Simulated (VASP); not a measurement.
**MgO (Periclase): NMR shieldings**

Wanted: the shieldings and field gradients at the nuclei of MgO (Periclase). The cell is of the rock-salt type, one of the forms listed for this formula. The start is a cell from a database of measured crystal structures.

Program: VASP 6.6.1. Level of theory: PBE; plane waves and PAW (Mg, O), in the first sound run; inputs show where later runs differ. Results are calculated unless marked as measured.

The database entry behind the starting cell differs from later determinations by our own check (about 0.1 % long), so it need not match the best structure at ambient conditions.

**1. The starting structure**

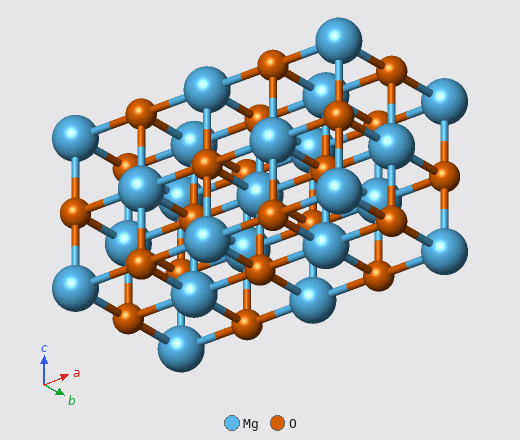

The cell as given, from a free direction (magnesium blue, oxygen orange). 2×1×1 cells are drawn. This picture shows the conventional cell, with its axes. Some periodic images of atoms are drawn too.

As a file:

```cif
data_structure
_symmetry_space_group_name_H-M 'P 1'
_symmetry_Int_Tables_number 1
_cell_length_a 2.9819
_cell_length_b 2.9819
_cell_length_c 2.9819
_cell_angle_alpha 60.000
_cell_angle_beta 60.000
_cell_angle_gamma 60.000
_cell_volume 18.75
loop_
_atom_site_label
_atom_site_type_symbol
_atom_site_fract_x
_atom_site_fract_y
_atom_site_fract_z
_atom_site_occupancy
Mg1 Mg 0.00000 0.00000 0.00000 1
O2 O 0.50000 0.50000 0.50000 1
```

**2. Ground state**

A ground-state run shows first whether the cell has a gap, which the response steps need; its size sets how fine their mesh has to be.

INCAR

```
SYSTEM = MgO
PREC = Accurate
ENCUT = 520
EDIFF = 1E-07
NELM = 100
ISMEAR = 0
SIGMA = 0.01
LREAL = .FALSE.
ALGO = Normal
GGA = PE
NBANDS = 10
LORBIT = 11
LWAVE = .FALSE.
LCHARG = .FALSE.
KPAR = 4
```

POSCAR

```
MgO
1.0
    0.0000000000      2.1085000000      2.1085000000
    2.1085000000      0.0000000000      2.1085000000
    2.1085000000      2.1085000000      0.0000000000
Mg O
1 1
Direct
    0.0000000000      0.0000000000      0.0000000000
    0.5000000000      0.5000000000      0.5000000000
```

KPOINTS

```
Automatic mesh
0
Gamma
8 8 8
0 0 0
```

The projector-augmented-wave data sets are Mg and O (PBE family, release 64).

Started as:

```console
$ mpirun -np 4 vasp_std
```

What it wrote:

```text
[banner, memory and clock lines left out]
running    4 mpi-ranks, on    1 nodes
 distrk:  each k-point on    1 cores,    4 groups
 distr:  one band on    1 cores,    1 groups

 POSCAR found type information on POSCAR MgO
 POSCAR found :  2 types and       2 ions
 LDA part: xc-table for (Slater+PW92), standard interpolation
 POSCAR, INCAR and KPOINTS ok, starting setup
 FFT: planning ... GRIDC
 FFT: planning ... GRID_SOFT
 FFT: planning ... GRID
 WAVECAR not read
 entering main loop
       N       E                     dE             d eps       ncg     rms          rms(c)
DAV:   1     0.120462264606E+02    0.12046E+02   -0.47105E+03   668   0.706E+02
DAV:   2    -0.129402519098E+02   -0.24986E+02   -0.24437E+02   652   0.138E+02
DAV:   3    -0.134657953610E+02   -0.52554E+00   -0.52522E+00   698   0.178E+01
DAV:   4    -0.134668868890E+02   -0.10915E-02   -0.10915E-02   636   0.929E-01
DAV:   5    -0.134668904437E+02   -0.35547E-05   -0.35547E-05   670   0.526E-02    0.722E+00
DAV:   6    -0.119254617094E+02    0.15414E+01   -0.90854E+00   586   0.179E+01    0.224E+00
DAV:   7    -0.119126699585E+02    0.12792E-01   -0.49418E-02   614   0.218E+00    0.133E+00
DAV:   8    -0.119073398221E+02    0.53301E-02   -0.26531E-02   590   0.201E+00    0.207E-01
DAV:   9    -0.119070996832E+02    0.24014E-03   -0.35024E-04   654   0.144E-01    0.124E-01
DAV:  10    -0.119071239394E+02   -0.24256E-04   -0.40247E-04   626   0.163E-01    0.759E-03
DAV:  11    -0.119071254398E+02   -0.15004E-05   -0.16883E-06   628   0.118E-02    0.528E-03
DAV:  12    -0.119071253555E+02    0.84312E-07   -0.65556E-07   646   0.695E-03
   1 F= -.11907125E+02 E0= -.11907125E+02  d E =-.208129E-17
```

It took 1.6 s on 4 MPI ranks of Intel Xeon 6975P-C (Granite Rapids), shared host; peak memory 0.49 GiB; 4 s of CPU time.

Lines that name or quote the potential files are left out of all logs, and their timing lines are given in words.

OUTCAR, selected parts (step 2):

```text
ion  position               nearest neighbor table
   1  0.000  0.000  0.000-   2 2.11   2 2.11   2 2.11   2 2.11   2 2.11   2 2.11
   2  0.500  0.500  0.500-   1 2.11   1 2.11   1 2.11   1 2.11   1 2.11   1 2.11

  LATTYP: Found a face centered cubic cell.
 ALAT       =     4.2170000000

 Subroutine GETGRP returns: Found 48 space group operations
 (whereof 48 operations were pure point group operations)

The static configuration has the point symmetry O_h .

 Found     29 irreducible k-points:

   k-points           NKPTS =     29   k-points in BZ     NKDIM =     29   number of bands    NBANDS=     10

   dimension x,y,z NGX =    24 NGY =   24 NGZ =   24
   dimension x,y,z NGXF=    48 NGYF=   48 NGZF=   48

   ENCUT  =  520.0 eV  38.22 Ry    6.18 a.u.   5.54  5.54  5.54*2*pi/ulx,y,z

   NELECT =       8.0000    total number of electrons

 k-points in reciprocal lattice and weights: Automatic mesh
   0.00000000  0.00000000  0.00000000       0.002
   0.12500000  0.00000000  0.00000000       0.016
   0.25000000  0.00000000  0.00000000       0.016
   0.37500000  0.00000000  0.00000000       0.016
   0.50000000  0.00000000  0.00000000       0.008
   0.12500000  0.12500000  0.00000000       0.012
   0.25000000  0.12500000  0.00000000       0.047
   0.37500000  0.12500000  0.00000000       0.047
   0.50000000  0.12500000  0.00000000       0.047
[...]
-0.37500000  0.50000000  0.12500000       0.023
  -0.25000000  0.50000000  0.25000000       0.012

 average (electrostatic) potential at core
       1 -35.0569       2 -69.5881

 E-fermi :   3.2158

 k-point     1 :       0.0000    0.0000    0.0000
  band No.  band energies     occupation
      1     -14.0848      2.00000
      2       3.1607      2.00000
      3       3.1607      2.00000
      4       3.1607      2.00000
      5       7.8529      0.00000
      6      18.9406      0.00000
      7      18.9406      0.00000
      8      18.9406      0.00000
      9      22.8479      0.00000
    ...

 k-point     2 :       0.1250    0.0000    0.0000
  band No.  band energies     occupation
      1     -13.9225      2.00000
      2       2.2077      2.00000
      3       3.0583      2.00000
      4       3.0583      2.00000
      5       8.7678      0.00000
      6      17.2626      0.00000
      7      19.2973      0.00000
      8      19.2973      0.00000
      9      23.6446      0.00000
    ...

 k-point     3 :       0.2500    0.0000    0.0000
  band No.  band energies     occupation
      1     -13.5010      2.00000
      2       0.5086      2.00000
      3       2.8222      2.00000
      4       2.8222      2.00000
      5      10.2165      0.00000
      6      15.7137      0.00000
      7      19.7844      0.00000
      8      19.7844      0.00000
      9      23.2555      0.00000
    ...

  Total        0.3936316      0.3936316      0.3936316     -0.0000000      0.0000000      0.0000000
  in kB       33.6395165     33.6395165     33.6395165     -0.0000000      0.0000000      0.0000000
  external PRESSURE =      33.6395165 kB  Pullay stress =       0.0000000 kB

  energy-cutoff  :      520.00
  volume of cell :       18.75
      direct lattice vectors                 reciprocal lattice vectors
     0.000000000  2.108500000  2.108500000    -0.237135404  0.237135404  0.237135404
     2.108500000  0.000000000  2.108500000     0.237135404 -0.237135404  0.237135404
     2.108500000  2.108500000  0.000000000     0.237135404  0.237135404 -0.237135404

 POSITION                                       TOTAL-FORCE (eV/Angst)
 -----------------------------------------------------------------------------------
      0.00000      0.00000      0.00000        -0.000000      0.000000      0.000000
      2.10850      2.10850      2.10850         0.000000     -0.000000     -0.000000
 -----------------------------------------------------------------------------------
    total drift:                               -0.000000     -0.000000      0.000000

  FREE ENERGIE OF THE ION-ELECTRON SYSTEM (eV)
  ---------------------------------------------------
  free  energy   TOTEN  =       -11.9071253555 eV

  energy  without entropy=      -11.9071253555  energy(sigma->0) =      -11.90712536

 total charge
# of ion       s       p       d       tot
------------------------------------------
    1        0.148   0.178   0.079   0.405
    2        1.542   3.559   0.000   5.101
--------------------------------------------------
tot          1.690   3.737   0.079   5.505

[... 3 further parts left out ...]
```

The gap is read on the k-mesh alone, so it is an upper bound where the band edges lie off the mesh.

Numbers from this step:

```
free energy (TOTEN)            : -11.91 eV
Fermi energy                   : 3.216 eV
pressure                       : 3.364 GPa
gap on the k-mesh              : 4.692 eV
least direct gap on the k-mesh : 4.692 eV
```

The cell has a gap of 4.69 eV on this mesh and a pressure of +3.4 GPa, which holds the misfit of the given cell and coordinates with this functional, and any error of cutoff, mesh and data sets.

[end of part 1 of 3]

[Lines on the potential files, build, host, timing and source positions are cut from VASP's logs without a mark.]

[Logs are printed without paths, hosts, clocks, repeated set-up lines and the standing remarks that a program may print on its own settings, such as how far it seeks lower states.]

[Hosts, paths, dates, database ids (printed as entryN), source tags and the programs' standing remarks are cut or masked in the printed files.]
